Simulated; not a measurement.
**LiB+ (doublet): PBE-QIDH, RPA-PBE over a scan of the distance B1–Li2, cc-pVQZ**

How well do these functionals follow the top wave-function level for LiB+ (doublet) over a scan of the distance B1–Li2?

Program: an electronic-structure code, Gaussian basis. Level of theory: cc-pVQZ, all electrons in the functionals, frozen cores in the correlation of double hybrids and RPA. These are calculated values, not measurements.

To be run: PBE-QIDH, RPA-PBE, at 2.003 Å; 2.164 Å; 2.446 Å; 2.639 Å; 3.047 Å; 3.450 Å; 3.885 Å; 4.462 Å; 5.303 Å; 6.726 Å; 8.512 Å.

37 further runs of the same task are left out: 13 for a known fault of the program, 22 that didn't finish, 2 set aside as unsound or not needed. Runs told in other sessions of the task aren't counted.

### Step 1. What is computed

The geometry derives from a PBE0/def2-TZVP stationary point (not a proven minimum). One bond is set to the value named and the two fragments are kept rigid.

2 atoms, charge 1, spin multiplicity 2.

Atoms are counted from 1 here; the program's logs count them from 0.

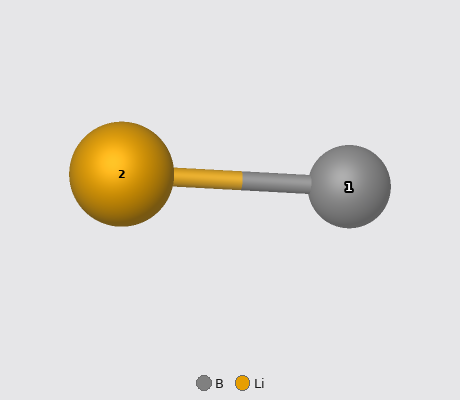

The structure; boron grey, lithium amber; atoms are numbered from 1 in the order of the file.

As a file:

```tsv
atom	x (Å)	y (Å)	z (Å)
B1	0.00000	0.00000	0.00000
Li2	0.00000	0.00000	2.44580
```

No dispersion term is added.

The geometry shown and the zero of energy belong to the point 2.446 Å. The yardstick, UCCSD(T), and other wave-function levels (R restricted, U unrestricted, valence and pair active spaces) come from earlier runs.

### Step 2. PBE-QIDH, 2.003 Å

Input file in.yaml:

```yaml
crystal:
  periodic: [false, false, false]
  atoms:
    - {symbol: B, position_ang: [0.000000, 0.000000, 0.000000]}
    - {symbol: Li, position_ang: [0.000000, 0.000000, 2.003000]}
basis:
  gaussian: {orbitals: cc-pVQZ}
total_charge: 1
magnetization: {spin_polarized: true, initial_magnetization: 1}
hamiltonian: {xc: {name: PBE-QIDH}}
correlation: {electrons: outside_noble_gas}
```

Run with:

```sh
$ dft run in.yaml --threads 1 --pin off --events-out ev --progress --plain --max-ram 2393MiB
```

The log of the run:

```text
Functional definition: PBE-QIDH
  name "PBE-QIDH"
  cite "Brémond, Sancho-García, Pérez-Jiménez & Adamo, J. Chem. Phys. 141, 031101 (2014) doi:10.1063/1.4890314"
  cite "Perdew, Burke & Ernzerhof, Phys. Rev. Lett. 77, 3865 (1996) doi:10.1103/PhysRevLett.77.3865"
  parameter a = 3^(-1/3)
  parameter c = 1/3
  exchange = (1 - a)*pbe_x + a*exact_x
  correlation = (1 - c)*pbe_c + c*(mp2_os + mp2_ss)
645 factors; integrals over basis functions are off by at most 1.1e-3 eV
mean field evaluation 1: about -867.0221 eV, gradient 6.7e0 eV
mean field evaluation 2: about -867.0217 eV, gradient 6.7e0 eV
mean field evaluation 4: about -867.3564 eV, gradient 4.4e-1 eV
mean field evaluation 8: about -867.3612 eV, gradient 8.2e-3 eV
mean field evaluation 16: about -866.9717 eV, gradient 3.3e0 eV
mean field -867.36121540 eV, -31.8749367475 hartree, gradient 4.0e-6 eV, S^2 0.755890; 2 other end points of the search recorded, 0 dependent functions left out
2 core orbitals not correlated: weight in the atoms' cores, before any rotation towards them, 1.000 or more for the frozen orbitals, at most 0.000 for the correlated occupied ones
reference -867.36122604 eV, -31.8749371385 hartree; 2, 1 occupied and 106, 107 virtual orbitals, 645 factors
second order -1.44978922 eV of doubles, -0.00000000 eV of singles
Total energy: -867.84448912 eV, -31.8926967289 hartree
```

Run time: 4.5 s. Hardware: 1 thread of Arm Neoverse N1, shared host.

From the report: ⟨S²⟩ of the determinant 0.756 (pure doublet: 0.75).

### Step 3. PBE-QIDH, 2.164 Å

Changes to in.yaml since step 2:

```diff
@@ -4,3 +4,3 @@
     - {symbol: B, position_ang: [0.000000, 0.000000, 0.000000]}
-    - {symbol: Li, position_ang: [0.000000, 0.000000, 2.003000]}
+    - {symbol: Li, position_ang: [0.000000, 0.000000, 2.164000]}
 basis:
```

The command is unchanged.

The log of the run, cut to the lines that bear on the results:

```text
Functional definition: PBE-QIDH
  name "PBE-QIDH"
  cite "Brémond, Sancho-García, Pérez-Jiménez & Adamo, J. Chem. Phys. 141, 031101 (2014) doi:10.1063/1.4890314"
  cite "Perdew, Burke & Ernzerhof, Phys. Rev. Lett. 77, 3865 (1996) doi:10.1103/PhysRevLett.77.3865"
[...]
645 factors; integrals over basis functions are off by at most 1.0e-3 eV
[...]
mean field -867.59855057 eV, -31.8836586540 hartree, gradient 4.8e-6 eV, S^2 0.756485; 2 other end points of the search recorded, 0 dependent functions left out
2 core orbitals not correlated: weight in the atoms' cores, before any rotation towards them, 1.000 or more for the frozen orbitals, at most 0.000 for the correlated occupied ones
reference -867.59856172 eV, -31.8836590637 hartree; 2, 1 occupied and 106, 107 virtual orbitals, 645 factors
second order -1.44784220 eV of doubles, -0.00000000 eV of singles
Total energy: -868.08117579 eV, -31.9013948036 hartree
```

It took 4.2 s on 1 thread of Arm Neoverse N1, shared host.

From the report: ⟨S²⟩ of the determinant 0.756 (pure doublet: 0.75).

### Step 4. PBE-QIDH, 2.446 Å

Changes to in.yaml since step 3:

```diff
@@ -4,3 +4,3 @@
     - {symbol: B, position_ang: [0.000000, 0.000000, 0.000000]}
-    - {symbol: Li, position_ang: [0.000000, 0.000000, 2.164000]}
+    - {symbol: Li, position_ang: [0.000000, 0.000000, 2.445800]}
 basis:
```

Same command.

The log of the run, cut to the lines that bear on the results:

```text
Functional definition: PBE-QIDH
  name "PBE-QIDH"
  cite "Brémond, Sancho-García, Pérez-Jiménez & Adamo, J. Chem. Phys. 141, 031101 (2014) doi:10.1063/1.4890314"
  cite "Perdew, Burke & Ernzerhof, Phys. Rev. Lett. 77, 3865 (1996) doi:10.1103/PhysRevLett.77.3865"
[...]
647 factors; integrals over basis functions are off by at most 7.9e-4 eV
[...]
mean field -867.71420020 eV, -31.8879086996 hartree, gradient 4.3e-6 eV, S^2 0.757625; 4 other end points of the search recorded, 0 dependent functions left out
2 core orbitals not correlated: weight in the atoms' cores, before any rotation towards them, 1.000 or more for the frozen orbitals, at most 0.000 for the correlated occupied ones
reference -867.71421230 eV, -31.8879091441 hartree; 2, 1 occupied and 106, 107 virtual orbitals, 647 factors
second order -1.45375129 eV of doubles, -0.00000000 eV of singles
Total energy: -868.19879606 eV, -31.9057172689 hartree
```

It took 5.5 s on 1 thread of Arm Neoverse N1, shared host.

From the report: ⟨S²⟩ of the determinant 0.758 (pure doublet: 0.75).

### Step 5. PBE-QIDH, 2.639 Å

Changes to in.yaml since step 4:

```diff
@@ -4,3 +4,3 @@
     - {symbol: B, position_ang: [0.000000, 0.000000, 0.000000]}
-    - {symbol: Li, position_ang: [0.000000, 0.000000, 2.445800]}
+    - {symbol: Li, position_ang: [0.000000, 0.000000, 2.639000]}
 basis:
```

Same command.

The log of the run, cut to the lines that bear on the results:

```text
Functional definition: PBE-QIDH
  name "PBE-QIDH"
  cite "Brémond, Sancho-García, Pérez-Jiménez & Adamo, J. Chem. Phys. 141, 031101 (2014) doi:10.1063/1.4890314"
  cite "Perdew, Burke & Ernzerhof, Phys. Rev. Lett. 77, 3865 (1996) doi:10.1103/PhysRevLett.77.3865"
[...]
647 factors; integrals over basis functions are off by at most 8.3e-4 eV
[...]
mean field -867.68519652 eV, -31.8868428338 hartree, gradient 7.3e-6 eV, S^2 0.758269; 2 other end points of the search recorded, 0 dependent functions left out
2 core orbitals not correlated: weight in the atoms' cores, before any rotation towards them, 1.000 or more for the frozen orbitals, at most 0.000 for the correlated occupied ones
reference -867.68520917 eV, -31.8868432989 hartree; 2, 1 occupied and 106, 107 virtual orbitals, 647 factors
second order -1.46056929 eV of doubles, -0.00000000 eV of singles
Total energy: -868.17206560 eV, -31.9047349427 hartree
```

It took 4.5 s on 1 thread of Arm Neoverse N1, shared host.

From the report: ⟨S²⟩ of the determinant 0.758 (pure doublet: 0.75).

From 2.446 Å: +0.6 kcal/mol.

### Step 6. PBE-QIDH, 3.047 Å

Changes to in.yaml since step 5:

```diff
@@ -4,3 +4,3 @@
     - {symbol: B, position_ang: [0.000000, 0.000000, 0.000000]}
-    - {symbol: Li, position_ang: [0.000000, 0.000000, 2.639000]}
+    - {symbol: Li, position_ang: [0.000000, 0.000000, 3.047000]}
 basis:
```

Same command.

The log of the run, cut to the lines that bear on the results:

```text
Functional definition: PBE-QIDH
  name "PBE-QIDH"
  cite "Brémond, Sancho-García, Pérez-Jiménez & Adamo, J. Chem. Phys. 141, 031101 (2014) doi:10.1063/1.4890314"
  cite "Perdew, Burke & Ernzerhof, Phys. Rev. Lett. 77, 3865 (1996) doi:10.1103/PhysRevLett.77.3865"
[...]
647 factors; integrals over basis functions are off by at most 9.4e-4 eV
[...]
mean field -867.52632193 eV, -31.8810043004 hartree, gradient 1.7e-6 eV, S^2 0.758812; 2 other end points of the search recorded, 0 dependent functions left out
2 core orbitals not correlated: weight in the atoms' cores, before any rotation towards them, 1.000 or more for the frozen orbitals, at most 0.000 for the correlated occupied ones
reference -867.52633535 eV, -31.8810047935 hartree; 2, 1 occupied and 106, 107 virtual orbitals, 647 factors
second order -1.47569538 eV of doubles, -0.00000000 eV of singles
Total energy: -868.01823381 eV, -31.8990817285 hartree
```

It took 4.2 s on 1 thread of Arm Neoverse N1, shared host.

From the report: ⟨S²⟩ of the determinant 0.759 (pure doublet: 0.75).

From 2.446 Å: +4.2 kcal/mol.

### Step 7. PBE-QIDH, 3.450 Å

Changes to in.yaml since step 6:

```diff
@@ -4,3 +4,3 @@
     - {symbol: B, position_ang: [0.000000, 0.000000, 0.000000]}
-    - {symbol: Li, position_ang: [0.000000, 0.000000, 3.047000]}
+    - {symbol: Li, position_ang: [0.000000, 0.000000, 3.450000]}
 basis:
```

Same command.

The log of the run, cut to the lines that bear on the results:

```text
Functional definition: PBE-QIDH
  name "PBE-QIDH"
  cite "Brémond, Sancho-García, Pérez-Jiménez & Adamo, J. Chem. Phys. 141, 031101 (2014) doi:10.1063/1.4890314"
  cite "Perdew, Burke & Ernzerhof, Phys. Rev. Lett. 77, 3865 (1996) doi:10.1103/PhysRevLett.77.3865"
[...]
643 factors; integrals over basis functions are off by at most 1.5e-3 eV
[...]
mean field -867.35050999 eV, -31.8745433309 hartree, gradient 2.5e-6 eV, S^2 0.758428; 4 other end points of the search recorded, 0 dependent functions left out
2 core orbitals not correlated: weight in the atoms' cores, before any rotation towards them, 1.000 or more for the frozen orbitals, at most 0.000 for the correlated occupied ones
reference -867.35052371 eV, -31.8745438350 hartree; 2, 1 occupied and 106, 107 virtual orbitals, 643 factors
second order -1.48819466 eV of doubles, -0.00000000 eV of singles
Total energy: -867.84658859 eV, -31.8927738833 hartree
```

It took 5.5 s on 1 thread of Arm Neoverse N1, shared host.

From the report: ⟨S²⟩ of the determinant 0.758 (pure doublet: 0.75).

From 2.446 Å: +8.1 kcal/mol.

### Step 8. PBE-QIDH, 3.885 Å

Changes to in.yaml since step 7:

```diff
@@ -4,3 +4,3 @@
     - {symbol: B, position_ang: [0.000000, 0.000000, 0.000000]}
-    - {symbol: Li, position_ang: [0.000000, 0.000000, 3.450000]}
+    - {symbol: Li, position_ang: [0.000000, 0.000000, 3.885000]}
 basis:
```

Launched as before.

The log of the run, cut to the lines that bear on the results:

```text
Functional definition: PBE-QIDH
  name "PBE-QIDH"
  cite "Brémond, Sancho-García, Pérez-Jiménez & Adamo, J. Chem. Phys. 141, 031101 (2014) doi:10.1063/1.4890314"
  cite "Perdew, Burke & Ernzerhof, Phys. Rev. Lett. 77, 3865 (1996) doi:10.1103/PhysRevLett.77.3865"
[...]
643 factors; integrals over basis functions are off by at most 9.4e-4 eV
[...]
mean field -867.19255087 eV, -31.8687384404 hartree, gradient 3.3e-6 eV, S^2 0.757742; 4 other end points of the search recorded, 0 dependent functions left out
2 core orbitals not correlated: weight in the atoms' cores, before any rotation towards them, 1.000 or more for the frozen orbitals, at most 0.000 for the correlated occupied ones
reference -867.19256488 eV, -31.8687389552 hartree; 2, 1 occupied and 106, 107 virtual orbitals, 643 factors
second order -1.49721465 eV of doubles, -0.00000000 eV of singles
Total energy: -867.69163643 eV, -31.8870794963 hartree
```

Wall time 5.5 s (1 thread of Arm Neoverse N1, shared host).

From the report: ⟨S²⟩ of the determinant 0.758 (pure doublet: 0.75).

From 2.446 Å: +11.7 kcal/mol.

### Step 9. PBE-QIDH, 4.462 Å

Changes to in.yaml since step 8:

```diff
@@ -4,3 +4,3 @@
     - {symbol: B, position_ang: [0.000000, 0.000000, 0.000000]}
-    - {symbol: Li, position_ang: [0.000000, 0.000000, 3.885000]}
+    - {symbol: Li, position_ang: [0.000000, 0.000000, 4.462000]}
 basis:
```

Launched as before.

The log of the run, cut to the lines that bear on the results:

```text
Functional definition: PBE-QIDH
  name "PBE-QIDH"
  cite "Brémond, Sancho-García, Pérez-Jiménez & Adamo, J. Chem. Phys. 141, 031101 (2014) doi:10.1063/1.4890314"
  cite "Perdew, Burke & Ernzerhof, Phys. Rev. Lett. 77, 3865 (1996) doi:10.1103/PhysRevLett.77.3865"
[...]
643 factors; integrals over basis functions are off by at most 4.8e-4 eV
[...]
mean field -867.04888636 eV, -31.8634588669 hartree, gradient 3.6e-6 eV, S^2 0.757201; 6 other end points of the search recorded, 0 dependent functions left out
2 core orbitals not correlated: weight in the atoms' cores, before any rotation towards them, 1.000 or more for the frozen orbitals, at most 0.000 for the correlated occupied ones
reference -867.04890102 eV, -31.8634594056 hartree; 2, 1 occupied and 106, 107 virtual orbitals, 643 factors
second order -1.50237981 eV of doubles, -0.00000000 eV of singles
Total energy: -867.54969429 eV, -31.8818632189 hartree
```

It took 7 s on 1 thread of Arm Neoverse N1, shared host.

From the report: ⟨S²⟩ of the determinant 0.757 (pure doublet: 0.75).

From 2.446 Å: +15.0 kcal/mol.

### Step 10. PBE-QIDH, 5.303 Å

Changes to in.yaml since step 9:

```diff
@@ -4,3 +4,3 @@
     - {symbol: B, position_ang: [0.000000, 0.000000, 0.000000]}
-    - {symbol: Li, position_ang: [0.000000, 0.000000, 4.462000]}
+    - {symbol: Li, position_ang: [0.000000, 0.000000, 5.303000]}
 basis:
```

Launched as before.

The log of the run, cut to the lines that bear on the results:

```text
Functional definition: PBE-QIDH
  name "PBE-QIDH"
  cite "Brémond, Sancho-García, Pérez-Jiménez & Adamo, J. Chem. Phys. 141, 031101 (2014) doi:10.1063/1.4890314"
  cite "Perdew, Burke & Ernzerhof, Phys. Rev. Lett. 77, 3865 (1996) doi:10.1103/PhysRevLett.77.3865"
[...]
643 factors; integrals over basis functions are off by at most 4.4e-4 eV
[...]
mean field -866.93925832 eV, -31.8594301107 hartree, gradient 3.5e-6 eV, S^2 0.757062; 6 other end points of the search recorded, 0 dependent functions left out
2 core orbitals not correlated: weight in the atoms' cores, before any rotation towards them, 1.000 or more for the frozen orbitals, at most 0.000 for the correlated occupied ones
reference -866.93927376 eV, -31.8594306783 hartree; 2, 1 occupied and 106, 107 virtual orbitals, 643 factors
second order -1.50343900 eV of doubles, -0.00000000 eV of singles
Total energy: -867.44042010 eV, -31.8778474664 hartree
```

Wall time 8 s (1 thread of Arm Neoverse N1, shared host).

From the report: ⟨S²⟩ of the determinant 0.757 (pure doublet: 0.75).

From 2.446 Å: +17.5 kcal/mol.

### Step 11. PBE-QIDH, 6.726 Å

Changes to in.yaml since step 10:

```diff
@@ -4,3 +4,3 @@
     - {symbol: B, position_ang: [0.000000, 0.000000, 0.000000]}
-    - {symbol: Li, position_ang: [0.000000, 0.000000, 5.303000]}
+    - {symbol: Li, position_ang: [0.000000, 0.000000, 6.726000]}
 basis:
```

Same command.

The log of the run, cut to the lines that bear on the results:

```text
Functional definition: PBE-QIDH
  name "PBE-QIDH"
  cite "Brémond, Sancho-García, Pérez-Jiménez & Adamo, J. Chem. Phys. 141, 031101 (2014) doi:10.1063/1.4890314"
  cite "Perdew, Burke & Ernzerhof, Phys. Rev. Lett. 77, 3865 (1996) doi:10.1103/PhysRevLett.77.3865"
[...]
643 factors; integrals over basis functions are off by at most 4.0e-4 eV
[...]
mean field -866.87147749 eV, -31.8569392113 hartree, gradient 5.4e-6 eV, S^2 0.757110; 6 other end points of the search recorded, 0 dependent functions left out
2 core orbitals not correlated: weight in the atoms' cores, before any rotation towards them, 1.000 or more for the frozen orbitals, at most 0.000 for the correlated occupied ones
reference -866.87149409 eV, -31.8569398212 hartree; 2, 1 occupied and 106, 107 virtual orbitals, 643 factors
second order -1.50376571 eV of doubles, -0.00000000 eV of singles
Total energy: -867.37274933 eV, -31.8753606114 hartree
```

Wall time 8.5 s (1 thread of Arm Neoverse N1, shared host).

From the report: ⟨S²⟩ of the determinant 0.757 (pure doublet: 0.75).

From 2.446 Å: +19.0 kcal/mol.

### Step 12. PBE-QIDH, 8.512 Å

Changes to in.yaml since step 11:

```diff
@@ -4,3 +4,3 @@
     - {symbol: B, position_ang: [0.000000, 0.000000, 0.000000]}
-    - {symbol: Li, position_ang: [0.000000, 0.000000, 6.726000]}
+    - {symbol: Li, position_ang: [0.000000, 0.000000, 8.512000]}
 basis:
```

Same command.

The log of the run, cut to the lines that bear on the results:

```text
Functional definition: PBE-QIDH
  name "PBE-QIDH"
  cite "Brémond, Sancho-García, Pérez-Jiménez & Adamo, J. Chem. Phys. 141, 031101 (2014) doi:10.1063/1.4890314"
  cite "Perdew, Burke & Ernzerhof, Phys. Rev. Lett. 77, 3865 (1996) doi:10.1103/PhysRevLett.77.3865"
[...]
643 factors; integrals over basis functions are off by at most 6.2e-4 eV
[...]
mean field -866.84537725 eV, -31.8559800451 hartree, gradient 4.8e-6 eV, S^2 0.757158; 6 other end points of the search recorded, 0 dependent functions left out
2 core orbitals not correlated: weight in the atoms' cores, before any rotation towards them, 1.000 or more for the frozen orbitals, at most 0.000 for the correlated occupied ones
reference -866.84539076 eV, -31.8559805417 hartree; 2, 1 occupied and 106, 107 virtual orbitals, 643 factors
second order -1.50439531 eV of doubles, -0.00000000 eV of singles
Total energy: -867.34685587 eV, -31.8744090443 hartree
```

Wall time 8 s (1 thread of Arm Neoverse N1, shared host).

From the report: ⟨S²⟩ of the determinant 0.757 (pure doublet: 0.75).

From 2.446 Å: +19.6 kcal/mol.

### Step 13. RPA-PBE, 2.003 Å

Input file in.yaml:

```yaml
crystal:
  periodic: [false, false, false]
  atoms:
    - {symbol: B, position_ang: [0.000000, 0.000000, 0.000000]}
    - {symbol: Li, position_ang: [0.000000, 0.000000, 2.003000]}
basis:
  gaussian: {orbitals: cc-pVQZ}
total_charge: 1
magnetization: {spin_polarized: true, initial_magnetization: 1}
hamiltonian: {xc: {name: PBE}}
correlation: {method: rpa, electrons: outside_noble_gas}
```

Launched as before.

The log of the run, cut to the lines that bear on the results:

```text
Functional definition: PBE
  name "PBE"
  cite "Perdew, Burke & Ernzerhof, Phys. Rev. Lett. 77, 3865 (1996) doi:10.1103/PhysRevLett.77.3865"
  parent pbe
[...]
645 factors; integrals over basis functions are off by at most 1.1e-3 eV
[...]
mean field -867.69118791 eV, -31.8870630136 hartree, gradient 4.0e-6 eV, S^2 0.752656; 7 other end points of the search recorded, 0 dependent functions left out
2 core orbitals not correlated: weight in the atoms' cores, before any rotation towards them, 1.000 or more for the frozen orbitals, at most 0.000 for the correlated occupied ones
reference -864.84143418 eV, -31.7823364956 hartree; 2, 1 occupied and 106, 107 virtual orbitals, 645 factors
Total energy: -868.38373434 eV, -31.9125136254 hartree
```

Run time: 12 s. Hardware: 1 thread of Arm Neoverse N1, shared host.

From the report: ⟨S²⟩ of the determinant 0.753 (pure doublet: 0.75).

### Step 14. RPA-PBE, 2.164 Å

Changes to in.yaml since step 13:

```diff
@@ -4,3 +4,3 @@
     - {symbol: B, position_ang: [0.000000, 0.000000, 0.000000]}
-    - {symbol: Li, position_ang: [0.000000, 0.000000, 2.003000]}
+    - {symbol: Li, position_ang: [0.000000, 0.000000, 2.164000]}
 basis:
```

The command is unchanged.

The log of the run, cut to the lines that bear on the results:

```text
Functional definition: PBE
  name "PBE"
  cite "Perdew, Burke & Ernzerhof, Phys. Rev. Lett. 77, 3865 (1996) doi:10.1103/PhysRevLett.77.3865"
  parent pbe
[...]
645 factors; integrals over basis functions are off by at most 1.0e-3 eV
[...]
mean field -867.92702153 eV, -31.8957297392 hartree, gradient 3.0e-7 eV, S^2 0.752905; 7 other end points of the search recorded, 0 dependent functions left out
2 core orbitals not correlated: weight in the atoms' cores, before any rotation towards them, 1.000 or more for the frozen orbitals, at most 0.000 for the correlated occupied ones
reference -865.08931716 eV, -31.7914460270 hartree; 2, 1 occupied and 106, 107 virtual orbitals, 645 factors
Total energy: -868.62516147 eV, -31.9213859086 hartree
```

Wall time 11 s (1 thread of Arm Neoverse N1, shared host).

From the report: ⟨S²⟩ of the determinant 0.753 (pure doublet: 0.75).

### Step 15. RPA-PBE, 2.446 Å

Changes to in.yaml since step 14:

```diff
@@ -4,3 +4,3 @@
     - {symbol: B, position_ang: [0.000000, 0.000000, 0.000000]}
-    - {symbol: Li, position_ang: [0.000000, 0.000000, 2.164000]}
+    - {symbol: Li, position_ang: [0.000000, 0.000000, 2.445800]}
 basis:
```

Launched as before.

The log of the run, cut to the lines that bear on the results:

```text
Functional definition: PBE
  name "PBE"
  cite "Perdew, Burke & Ernzerhof, Phys. Rev. Lett. 77, 3865 (1996) doi:10.1103/PhysRevLett.77.3865"
  parent pbe
[...]
647 factors; integrals over basis functions are off by at most 7.9e-4 eV
[...]
mean field -868.05378818 eV, -31.9003883275 hartree, gradient 7.5e-7 eV, S^2 0.753322; 7 other end points of the search recorded, 0 dependent functions left out
2 core orbitals not correlated: weight in the atoms' cores, before any rotation towards them, 1.000 or more for the frozen orbitals, at most 0.000 for the correlated occupied ones
reference -865.21216994 eV, -31.7959607834 hartree; 2, 1 occupied and 106, 107 virtual orbitals, 647 factors
Total energy: -868.76265823 eV, -31.9264388215 hartree
```

Run time: 10 s. Hardware: 1 thread of Arm Neoverse N1, shared host.

From the report: ⟨S²⟩ of the determinant 0.753 (pure doublet: 0.75).

(Part 1 of 2 ends here.)
